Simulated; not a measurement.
# RuF3: one candidate structure, part 2 of 3

Aim: relax RuF3 from this start, structure listed in a database for this formula (P-1, No. 2), and see where it ends.

DFT PBE, scalar-relativistic, plane waves, PAW. The steps go on from the part before.

## Step 3: Full relaxation

input.yaml

```yaml
crystal:
  lattice:
    - [4.9119991461, 0.0, 0.0]
    - [-2.4499818195, 4.3346770689, 0.0]
    - [-2.4525490533, -1.4161098083, 4.5819975336]
  atoms:
    - { symbol: Ru, position: [0.0, 0.5, 0.5], spin: 0.67 }
    - { symbol: Ru, position: [0.0, 0.0, 0.0], spin: 0.67 }
    - { symbol: F, position: [0.50287541, 0.91160222, 0.75113248] }
    - { symbol: F, position: [0.84037814, 0.58719313, 0.75009728] }
    - { symbol: F, position: [0.84569284, 0.75173705, 0.25125504] }
    - { symbol: F, position: [0.15962186, 0.41280687, 0.24990272] }
    - { symbol: F, position: [0.49712459, 0.08839778, 0.24886752] }
    - { symbol: F, position: [0.15430716, 0.24826295, 0.74874496] }
basis:
  ecutwfc: 420
kpoints:
  mp_grid: { grid: [10, 10, 8] }
hamiltonian:
  xc: pbe
scf:
  occupations: { method: gaussian, width: 0.1 }
output:
  forces: true
  stress: true
  eigenvalues: true
  populations: true
  write_density: true
  write_potential: true
  elf: true
  volumetric_format: npy
magnetization:
  spin_polarized: true
relax:
  adjacent_minimum: "off"
  f_tol: 0.01
  max_steps: 80
  cell: { stress_tol: 0.05 }
```

Run with:

```bash
dft run input.yaml --threads 4 --pin off --max-ram 10240MiB --backend cpu --events-out ev --progress --plain --runs-dir out
```

Output:

```text
Warning: RAYON_NUM_THREADS=4 ignored (pool sized by the plan → 4); use --threads N
Engine: dft, aarch64-unknown-linux-gnu
Pseudopotentials: kind: paw
Pseudopotential: Ru, paw, valence charge 16, recommended cutoff 420 eV (normal), Ru.paw
Pseudopotential: F, paw, valence charge 7, recommended cutoff 420 eV (normal), F.paw
Functional definition: PBE
  parameter kappa = 0.804
  parameter beta = 0.06672455060314922
  exchange = pbe_x(kappa = kappa, mu = beta*pi^2/3)
  correlation = pbe_c(beta = beta)
Crystal: 8 atoms, lattice volume = 97.560 Å³
Basis set: ecut = 420 eV, 1887 PW (Γ), exchange–correlation on 72×72×80 points (8 copies of the dense FFT grid, shifted against one another)
Bands: 46, of which v1, the nominal top of the filled ones, is band 37 counted from 1 (36 counted from 0)
Symmetry: 2 space group operations
Space group: P-1 (ITA 2), of the structure as read, at distance tolerance 4.6e-5 Å
Magnetic group: BNS 2.4 (UNI 4), of the structure as read, at distance tolerance 4.6e-5 Å
k-points: 404 of 800
Non-local potential: Ru, projectors of the file, l = 0: 3, l = 1: 2, l = 2: 2, l = 3: 1
Non-local potential: F, projectors of the file, l = 0: 2, l = 1: 2, l = 2: 1
PAW form: soft (Blöchl's): semilocal exchange-correlation on the pseudo side does not see the compensation charge
PAW one-centre angular grid: Ru, 590 points (default); XC on 64 Gauss nodes
PAW one-centre angular grid: F, 110 points (default); XC on 64 Gauss nodes
Initial density: superposition of atomic densities (chi_scale 0.1, normalization cell, long waves kept (reshape's long-wave potential 0.02 eV rms))
Starting moments: Σ|m| = 1.34 μB on 2 of 8 sites
Initial wavefunctions: pseudopotential atomic-orbital guess
Functional: x = pbe(κ = 0.804, μ = 0.2195149727645171), c = pbe(β = 0.06672455060314922)
SCF iter   1: F=—  HF=-16606.366037 eV  |F-HF|=—  |Δ(HF+E_count)|=         —  Δρ=7.84e-2 (↑7.84e-2 ↓7.36e-2)  dr2=1.68e1  dr2_m=1.46e-1  M=1.635 μB ∫|m|=1.645 μB  β_m=0.30  ethr=3.10e-3  ⟨swp⟩=6.0  Hψ=139676  notcnv=0
Mixer restart at iter 1: flushing history
preconditioner: auto → Kerker (q_TF=auto, 2.605 Å⁻¹)  [metal: Δε(μ)=0.002 eV  Ē_g=13.030 eV  σ=0.100 eV  W_gap=0.01  n_scr=26 (ndim 8)  ℏωp=28.6 eV  f_vac=0.065  D(μ)=6.56/eV (n_scr^D=64)]
spin=Collinear: Kerker preconditioning applied to the charge; magnetization (m = ρ↑ − ρ↓) channel mixes plain (no charge-response kernel on spin).
SCF iter   2: F=—  HF=-16603.578975 eV  |F-HF|=—  |Δ(HF+E_count)|=    2.79e0  Δρ=4.58e-2 (↑4.58e-2 ↓3.52e-2)  dr2=3.70e0  dr2_m=8.69e-2  M=1.708 μB ∫|m|=1.713 μB  β_m=0.41  ethr=3.10e-3  ⟨swp⟩=2.7  Hψ=72752  notcnv=0  defer=3038
SCF iter   3: F=—  HF=-16603.173633 eV  |F-HF|=—  |Δ(HF+E_count)|=   4.05e-1  Δρ=2.15e-2 (↑2.15e-2 ↓1.37e-2)  dr2=4.13e-1  dr2_m=3.66e-2  M=1.851 μB ∫|m|=1.857 μB  β_m=0.69  ethr=3.10e-3  ⟨swp⟩=2.0  Hψ=51999  notcnv=0  defer=2961
SCF iter   4: F=—  HF=-16603.410762 eV  |F-HF|=—  |Δ(HF+E_count)|=   2.37e-1  Δρ=5.08e-3 (↑3.54e-3 ↓5.08e-3)  dr2=5.29e-2  dr2_m=4.20e-3  M=1.999 μB ∫|m|=2.018 μB  β_m=0.85  ethr=5.58e-4  ⟨swp⟩=2.5  Hψ=77871  notcnv=0  defer=2945
SCF iter   5: F=—  HF=-16603.429085 eV  |F-HF|=—  |Δ(HF+E_count)|=         —  Δρ=1.32e-3 (↑1.32e-3 ↓1.22e-3)  dr2=5.42e-3  dr2_m=2.31e-4  M=2.000 μB ∫|m|=2.026 μB  β_m=0.85  ethr=7.14e-5  ⟨swp⟩=2.0  Hψ=70583  notcnv=0  defer=2945
Mixer restart at iter 5: flushing history
SCF iter   6: F=—  HF=-16603.430648 eV  |F-HF|=—  |Δ(HF+E_count)|=   1.56e-3  Δρ=7.90e-4 (↑5.79e-4 ↓7.90e-4)  dr2=2.15e-3  dr2_m=4.95e-5  M=2.000 μB ∫|m|=2.026 μB  β_m=0.92  ethr=7.32e-6  ⟨swp⟩=2.5  Hψ=63656  notcnv=0  defer=2945
SCF iter   7: F=—  HF=-16603.431380 eV  |F-HF|=—  |Δ(HF+E_count)|=   7.32e-4  Δρ=5.48e-4 (↑4.97e-4 ↓5.48e-4)  dr2=1.02e-3  dr2_m=1.37e-5  M=2.000 μB ∫|m|=2.026 μB  β_m=0.96  ethr=2.91e-6  ⟨swp⟩=2.0  Hψ=52403  notcnv=0  defer=2945
SCF iter   8: F=—  HF=-16603.431760 eV  |F-HF|=—  |Δ(HF+E_count)|=   3.80e-4  Δρ=1.76e-4 (↑1.46e-4 ↓1.76e-4)  dr2=8.65e-5  dr2_m=1.88e-6  M=2.000 μB ∫|m|=2.026 μB  β_m=0.95  ethr=1.38e-6  ⟨swp⟩=2.0  Hψ=52321  notcnv=0  defer=2947
SCF iter   9: F=—  HF=-16603.431776 eV  |F-HF|=—  |Δ(HF+E_count)|=   1.57e-5  Δρ=9.91e-5 (↑9.15e-5 ↓9.91e-5)  dr2=1.65e-5  dr2_m=1.16e-6  M=2.000 μB ∫|m|=2.026 μB  β_m=0.89  ethr=1.17e-7  ⟨swp⟩=2.0  Hψ=57945  notcnv=0  defer=2947
SCF iter  10: F=—  HF=-16603.431778 eV  |F-HF|=—  |Δ(HF+E_count)|=   1.50e-6  Δρ=3.53e-5 (↑1.77e-5 ↓3.53e-5)  dr2=1.44e-6  dr2_m=1.98e-7  M=2.000 μB ∫|m|=2.026 μB  β_m=0.94  ethr=2.23e-8  ⟨swp⟩=2.0  Hψ=59847  notcnv=0  defer=2947
SCF iter  11: F=—  HF=-16603.431778 eV  |F-HF|=—  |Δ(HF+E_count)|=   8.10e-7  Δρ=7.37e-6 (↑5.15e-6 ↓7.37e-6)  dr2=1.01e-7  dr2_m=1.02e-8  M=2.000 μB ∫|m|=2.026 μB  β_m=0.97  ethr=1.95e-9  ⟨swp⟩=2.1  Hψ=62299  notcnv=0  defer=2947
SCF iter  12: F=—  HF=-16603.431778 eV  |F-HF|=—  |Δ(HF+E_count)|=   8.35e-8  Δρ=1.83e-6 (↑1.72e-6 ↓1.83e-6)  dr2=1.18e-8  dr2_m=1.68e-10  M=2.000 μB ∫|m|=2.026 μB  β_m=0.99  ethr=1.36e-10  ⟨swp⟩=2.0  Hψ=64625  notcnv=0  defer=2947
SCF iter  13: F=—  HF=-16603.431778 eV  |F-HF|=—  |Δ(HF+E_count)|=   9.38e-9  Δρ=4.16e-6 (↑5.90e-7 ↓4.16e-6)  dr2=3.81e-8  dr2_m=3.49e-9  M=2.000 μB ∫|m|=2.026 μB  β_m=0.99  ethr=1.59e-11  ⟨swp⟩=11.5  Hψ=240587  notcnv=0
SCF iter  14: F=-16603.431778 eV  HF=-16603.431778 eV  |F-HF|=2.76e-9  |Δ(HF+E_count)|=  5.17e-10  Δρ=1.22e-6 (↑3.73e-7 ↓1.22e-6)  dr2=3.42e-9  dr2_m=2.89e-10  M=2.000 μB ∫|m|=2.026 μB  ethr=1.59e-11  ⟨swp⟩=6.0  Hψ=176936  notcnv=0
SCF 1 converged in 14 iterations: F = -16603.431778 eV  dr2 = 3.42e-9
relax step   1: F+E_penalty+E_count = -16603.43177848 eV  Δ(F+E_penalty+E_count) = +0.000e0 eV  max|allowed force component| = 2.323e-1 eV/Å  Δτ_max = 0.0000 Å  P = +3.446 GPa  Ω = 97.560 Å³  (14 SCF iters, dr2 threshold 1.00e-7 eV, accepted)
[... from here on, the SCF cycles and remarks between the steps are left out ...]
relax step   2: F+E_penalty+E_count = -16603.47233877 eV  Δ(F+E_penalty+E_count) = -4.056e-2 eV  max|allowed force component| = 1.225e-1 eV/Å  Δτ_max = 0.0543 Å  P = +0.056 GPa  Ω = 101.800 Å³  energy of the carried Pulay correction = -1.955e-2 eV  (11 SCF iters, dr2 threshold 8.00e-7 eV, accepted)
relax step   3: F+E_penalty+E_count = -16603.47538804 eV  Δ(F+E_penalty+E_count) = -3.049e-3 eV  max|allowed force component| = 5.248e-2 eV/Å  Δτ_max = 0.0163 Å  P = -0.184 GPa  Ω = 102.451 Å³  energy of the carried Pulay correction = -2.248e-2 eV  (11 SCF iters, dr2 threshold 8.00e-7 eV, accepted)
relax step   4: F+E_penalty+E_count = -16603.47704804 eV  Δ(F+E_penalty+E_count) = -1.660e-3 eV  max|allowed force component| = 3.170e-3 eV/Å  Δτ_max = 0.0050 Å  P = +0.031 GPa  Ω = 102.325 Å³  energy of the carried Pulay correction = -2.191e-2 eV  (7 SCF iters, dr2 threshold 8.00e-7 eV, accepted)
relax step   5: F+E_penalty+E_count = -16603.47703232 eV  Δ(F+E_penalty+E_count) = +1.572e-5 eV  max|allowed force component| = 2.153e-4 eV/Å  Δτ_max = 0.0008 Å  P = +0.000 GPa  Ω = 102.330 Å³  energy of the carried Pulay correction = -2.193e-2 eV  (9 SCF iters, dr2 threshold 6.71e-9 eV, accepted)
relax step   6: F+E_penalty+E_count = -16603.50801985 eV  Δ(F+E_penalty+E_count) = -3.099e-2 eV  max|allowed force component| = 5.886e-4 eV/Å  Δτ_max = 0.0000 Å  P = +0.594 GPa  Ω = 102.330 Å³  stress off target by 7.60e-1 GPa  SCF on the basis re-selected at this cell (its energy is not comparable with the rows above)  (12 SCF iters)
relax step   7: F+E_penalty+E_count = -16603.50607195 eV  Δ(F+E_penalty+E_count) = +1.948e-3 eV  max|allowed force component| = 2.439e-3 eV/Å  Δτ_max = 0.0131 Å  P = +0.108 GPa  Ω = 103.295 Å³  energy of the carried Pulay correction = -4.539e-3 eV  (10 SCF iters, dr2 threshold 8.00e-7 eV, accepted)
relax step   8: F+E_penalty+E_count = -16603.50403981 eV  Δ(F+E_penalty+E_count) = +2.032e-3 eV  max|allowed force component| = 4.681e-4 eV/Å  Δτ_max = 0.0071 Å  P = -0.054 GPa  Ω = 103.744 Å³  energy of the carried Pulay correction = -6.757e-3 eV  (9 SCF iters, dr2 threshold 6.26e-8 eV, accepted)
relax step   9: F+E_penalty+E_count = -16603.50465260 eV  Δ(F+E_penalty+E_count) = -6.128e-4 eV  max|allowed force component| = 2.427e-4 eV/Å  Δτ_max = 0.0016 Å  P = +0.003 GPa  Ω = 103.626 Å³  energy of the carried Pulay correction = -6.166e-3 eV  (7 SCF iters, dr2 threshold 9.07e-9 eV, accepted)
relax step  10: F+E_penalty+E_count = -16603.51125514 eV  Δ(F+E_penalty+E_count) = -6.603e-3 eV  max|allowed force component| = 2.089e-4 eV/Å  Δτ_max = 0.0000 Å  P = +0.055 GPa  Ω = 103.626 Å³  stress off target by 1.12e-1 GPa  SCF on the basis re-selected at this cell (its energy is not comparable with the rows above)  (11 SCF iters)
relax step  11: F+E_penalty+E_count = -16603.51070698 eV  Δ(F+E_penalty+E_count) = +5.482e-4 eV  max|allowed force component| = 3.174e-4 eV/Å  Δτ_max = 0.0025 Å  P = +0.004 GPa  Ω = 103.767 Å³  energy of the carried Pulay correction = -6.337e-4 eV  (8 SCF iters, dr2 threshold 3.14e-8 eV, accepted)
relax step  12: F+E_penalty+E_count = -16603.51134009 eV  Δ(F+E_penalty+E_count) = -6.331e-4 eV  max|allowed force component| = 3.270e-4 eV/Å  Δτ_max = 0.0000 Å  P = +0.007 GPa  Ω = 103.767 Å³  stress off target by 2.81e-2 GPa  SCF on the basis re-selected at this cell (its energy is not comparable with the rows above)  (9 SCF iters)
basis re-selected at this cell: Δ(F+E_penalty+E_count) = -6.331e-4 eV, ΔP = +0.003 GPa vs the last step (what re-selecting the basis moved, of the pressure what is left beyond the Pulay correction that the steps carried, after the strain that the cell walked since its last selection, with what the two solves' SCF thresholds leave and, on support functions, any second-order correction that the steps lacked; it is no measure of the basis error at this ecutwfc). This SCF's stress stands 2.81e-2 GPa from its target on what of the cell is left free (relax.cell.stress_tol is 5.00e-2 GPa) and its largest allowed force component is 3.27e-4 eV/Å (relax.f_tol is 1.00e-2 eV/Å): within both
SCF converged after 9 iterations
Magnetization: 2.0000 μB (38.0000 up, 36.0000 down)
Absolute magnetization: 2.0287 μB (∫|ρ↑−ρ↓|, with the PAW one-centre terms)
Spin contamination: 0.0038 ħ² per cell (⟨S²⟩ above its minimum at these occupations)
Per-site moments (μB) at R_I (Å): [(0.6241698383104439, 0.8278065910864623), (0.6241528455088152, 0.82779058553093), (0.05083483223782914, 0.8277905855309307), (0.050789681178144204, 0.8278065910864623), (0.05079219218227476, 0.8278251934507537), (0.05078968117814416, 0.8278065910864624), (0.050834832237828954, 0.82779058553093), (0.050792192182274744, 0.8278251934507534)]
Free energy (F): -16603.511340 eV
Harris-Foulkes:  -16603.511340 eV  (|F-HF|=0.00e0)
Internal energy: -16603.494202 eV  (E = F + TS)
E sigma→0 (E₀):  -16603.502771 eV
Entropy (-TS):   -0.017138 eV (-2.142 meV/atom)
Fermi energy:    7.088838 eV
--- Per-component energies (eV) ---
  E_band       = -794.240989
  E_kinetic    = 2251.256980
  E_local      = -7982.905992  (includes V_loc(G=0)·N_el)
  E_nonlocal   = 1135.868930
  E_hartree    = 2859.612337
  E_xc         = -849.208925
  E_vxc        = -1077.709694  (∫ρ·V_xc dr)
  E_paw        = -8125.514064  (= ΣΔE_a)
  E_vpaw       = -839.988423  (= ΣTr[D̂ρ^β])
  E_aug_tail   = 0.012516  (compensation charges beyond the density's cutoff)
  E_ewald      = -5892.615984
  E_smearing   = -0.017138  (= −TS)
  E_closure    = 0.000000  (closes the sum)
  Σ components = -16603.511340   (vs F -16603.511340, Δ=0.00e0)
--- Forces (eV/Å), atoms counted from 1 ---
  atom   1  Ru     0.00000000     0.00000000     0.00000000
  atom   2  Ru     0.00000000     0.00000000     0.00000000
  atom   3  F      0.00019046    -0.00024416     0.00007001
  atom   4  F      0.00019294     0.00026951    -0.00007762
  atom   5  F      0.00032701     0.00000394    -0.00000806
  atom   6  F     -0.00019294    -0.00026951     0.00007762
  atom   7  F     -0.00019046     0.00024416    -0.00007001
  atom   8  F     -0.00032701    -0.00000394     0.00000806
  max |Σ_I F_I| component: 6.78e-21 eV/Å
--- Stress (GPa, compression-positive) ---
        0.028097      -0.000408       0.000036
       -0.000408       0.007969      -0.004847
        0.000036      -0.004847      -0.014981
  P = ⅓ Tr σ = 0.0070 GPa (0.070 kbar)
--- Band table (eV; the first three rows and the last of 808) ---
  k-point 0 ↑: bands = ["-66.4692", "-66.4668", "-36.6893", "-36.6481", "-36.4305", "-36.4300", "-36.3947", "-36.3943", "-17.4699", "-17.0536", "-17.0529", "-16.7360", "-16.6868", "-16.6864", "-1.1245", "-1.1237", "-0.6593", "0.1368", "0.1375", "0.1488", "0.6703", "0.6708", "1.0084", "1.7886", "2.0215", "2.4475", "2.4493", "2.4857", "2.4862", "2.6454", "2.6534", "2.6543", "5.3650", "5.5888", "5.5896", "6.3936", "6.3939", "6.8696", "8.1585", "8.1592", "10.3813", "10.3816", "11.1744", "16.9138", "18.2946", "18.6039"]
[... 3 lines left out ...]
--- Relaxed structure (9 steps of the walk, 9 accepted, 3 SCFs on fresh bases) ---
  F+E_penalty+E_count = -16603.51134009 eV   max|allowed force component| = 3.270e-4 eV/Å   (the final SCF, on the basis selected at the relaxed cell)
  cell:  # Å, volume = 103.7665 Å³
    - [5.089651178929593, -0.0035731301265270613, -0.0030108511407485575]
    - [-2.5417433614805685, 4.412194134656372, -0.011506395610981261]
    - [-2.5430287296184186, -1.452818155890778, 4.628436758956152]
  atoms:
    - { symbol: Ru, position: [-5.551115123125783e-17, 0.5, 0.5000000000000001] }
    - { symbol: Ru, position: [2.946502421630569e-19, 1.0941245806718724e-19, -1.649885011680712e-20] }
    - { symbol: F, position: [0.49989305065273654, 0.8931336627856596, 0.7499111740202038] }
    - { symbol: F, position: [0.8568388200969711, 0.6068366127445396, 0.7501103182157197] }
    - { symbol: F, position: [0.8567122625881455, 0.7500197086445058, 0.25002121364360913] }
    - { symbol: F, position: [0.14316117990302898, 0.3931633872554604, 0.24988968178428025] }
    - { symbol: F, position: [0.5001069493472632, 0.10686633721434027, 0.25008882597979604] }
    - { symbol: F, position: [0.14328773741185447, 0.24998029135549424, 0.7499787863563909] }
--- Löwdin populations: 8 sites ---
  site symbol       q [e]    m [muB]
     0     Ru     14.6430     0.8094
     1     Ru     14.6430     0.8094
     2      F      7.4130     0.0580
     3      F      7.4131     0.0580
     4      F      7.4131     0.0580
     5      F      7.4131     0.0580
     6      F      7.4130     0.0580
     7      F      7.4131     0.0580
  spilling = 0.003186 (of n_electrons = 74.000000)
```

It took 18 min on 4 threads of Arm Neoverse V1, shared host; peak memory 2.3 GiB.

Relaxation path:

| step | E - E(step 1) (eV/cell) | largest force component (eV/Å) | pressure (GPa) | volume (Å³) |
| --- | --- | --- | --- | --- |
| 1 | 0.0000 | 0.2323 | 3.45 | 97.56 |
| 2 | -0.0406 | 0.1225 | 0.06 | 101.80 |
| 3 | -0.0436 | 0.0525 | -0.18 | 102.45 |
| 4 | -0.0453 | 0.0032 | 0.03 | 102.32 |
| 5 | -0.0453 | 0.0002 | 0.00 | 102.33 |
| 6 | -0.0762 | 0.0006 | 0.59 | 102.33 |
| 7 | -0.0743 | 0.0024 | 0.11 | 103.29 |
| 8 | -0.0723 | 0.0005 | -0.05 | 103.74 |
| 9 | -0.0729 | 0.0002 | 0.00 | 103.63 |
| 10 | -0.0795 | 0.0002 | 0.05 | 103.63 |
| 11 | -0.0789 | 0.0003 | 0.00 | 103.77 |
| 12 | -0.0796 | 0.0003 | 0.01 | 103.77 |

Step 1 is the start. Steps 6, 10, 12 each repeat the geometry before them on a plane-wave basis chosen anew, so the energy can jump there without any move. The walk judges its steps with a correction for the finite basis (Pulay term) that this column leaves out, so accepted steps can climb here and lower ones be refused.

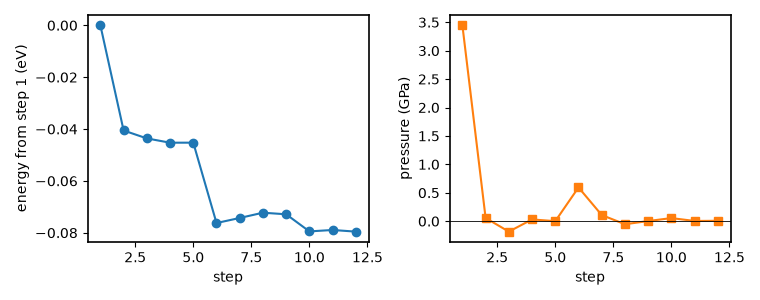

Energy and pressure along the relaxation.

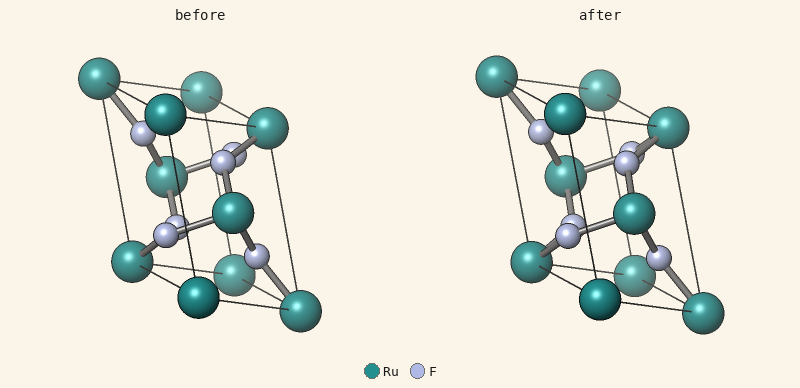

Before and after, at one scale.

|  | before | after | change |
| --- | --- | --- | --- |
| a (Å) | 4.912 | 5.090 | +3.6 % |
| b (Å) | 4.979 | 5.092 | +2.3 % |
| c (Å) | 5.387 | 5.477 | +1.7 % |
| α (°) | 90.28 | 90.00 | -0.3 % |
| β (°) | 117.08 | 117.68 | +0.5 % |
| γ (°) | 119.48 | 119.99 | +0.4 % |
| volume (Å³/atom) | 12.19 | 12.97 | +6.4 % |
| shortest distance (Å) | 1.977 | 2.007 | +1.5 % |
| space group (0.01 Å) | P-1 | R-3c | changed |

By site:

```
atom  moment in the atom's sphere (μB)  Löwdin electrons
 Ru1                              0.62             14.64
 Ru2                              0.62             14.64
  F3                              0.05              7.41
  F4                              0.05              7.41
  F5                              0.05              7.41
  F6                              0.05              7.41
  F7                              0.05              7.41
  F8                              0.05              7.41
```

The Löwdin counts miss 0.24 of the 74 electrons, which the atomic orbitals do not span, so they are no charges.

Axes a, b and c in the maps are those of this run's conventional cell (a, b, c = 5.092, 5.092, 13.868 Å).

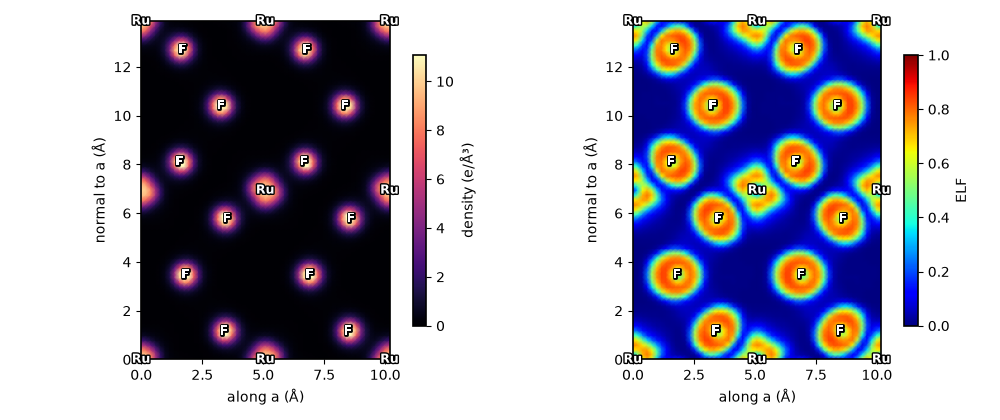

Density (left) and ELF (right) in a lattice plane of the grid's cell (edges 5.09 and 13.87 Å, at 0.000 of the third edge), which holds Ru and F. Only atoms in the plane are labelled; the density scale stops at 11.08 e/Å³. Both are smooth fields of the valence electrons: close to the nuclei they are not physical.

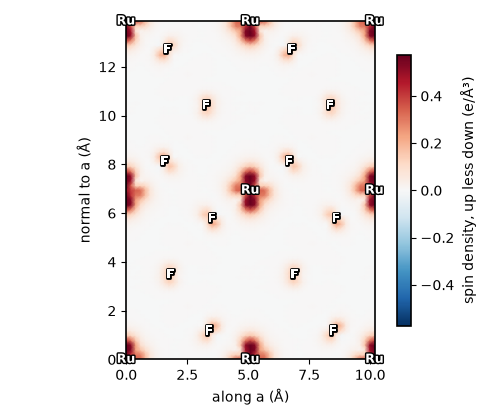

Spin density in a lattice plane of the grid's cell (edges 5.09 and 13.87 Å, at 0.000 of the third edge), which holds Ru and F.

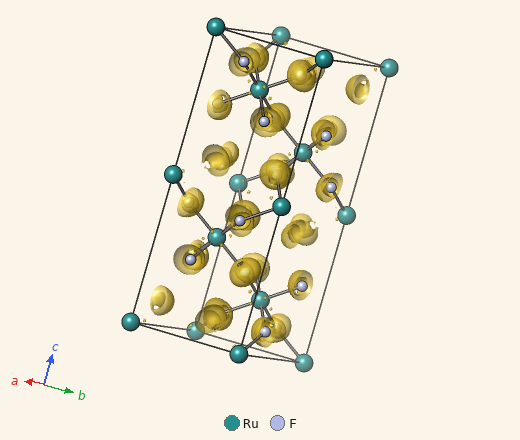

Surface of ELF = 0.78, drawn in one cell.

The highest ELF values outside the cores: 0.85 beside F, off the lines to its neighbours, 0.5 Å from F; 0.84 in the shell around F, 0.5 Å from F.

## Step 4: A further run, with the input changed

input.yaml

```yaml
crystal:
  lattice:
    - [5.0896511789, -0.0035731301, -0.0030108511]
    - [-2.5417433615, 4.4121941347, -0.0115063956]
    - [-2.5430287296, -1.4528181559, 4.628436759]
  atoms:
    - { symbol: Ru, position: [0.0, 0.5, 0.5], spin: 0.67 }
    - { symbol: Ru, position: [0.0, 0.0, 0.0], spin: 0.67 }
    - { symbol: F, position: [0.4998930507, 0.8931336628, 0.749911174] }
    - { symbol: F, position: [0.8568388201, 0.6068366127, 0.7501103182] }
    - { symbol: F, position: [0.8567122626, 0.7500197086, 0.2500212136] }
    - { symbol: F, position: [0.1431611799, 0.3931633873, 0.2498896818] }
    - { symbol: F, position: [0.5001069493, 0.1068663372, 0.250088826] }
    - { symbol: F, position: [0.1432877374, 0.2499802914, 0.7499787864] }
basis:
  ecutwfc: 420
kpoints:
  mp_grid: { grid: [10, 10, 8] }
hamiltonian:
  xc: pbe
scf:
  occupations: { method: gaussian, width: 0.1 }
  max_iter: "yes please"
output:
  forces: true
  eigenvalues: true
  stress: true
magnetization:
  spin_polarized: true
```

Run with:

```bash
dft run input.yaml --threads 4 --pin off --max-ram 10240MiB --backend cpu --events-out ev --progress --plain --runs-dir out
```

Output:

```text
Error: YAML parse error: error: line 23 column 13: invalid u64
  --> <input>:23:13
   |
21 | scf:
22 |   occupations: { method: gaussian, width: 0.1 }
23 |   max_iter: "yes please"
   |             ^ invalid u64
24 | output:
25 |   forces: true
   |
```

It took 0.02 s on 4 threads of Arm Neoverse V1, shared host; peak memory 0.016 GiB.

## Step 5: Reading the log

Nothing was computed: the input was turned down at the start. Its message: «line 23 column 13: invalid u64»

In the input, scf.max_iter is yes please. The key wants another kind of value (number, word, list or true/false) than the one typed.

The cure: delete scf.max_iter (the default then holds).

[end of part 2 of 3]
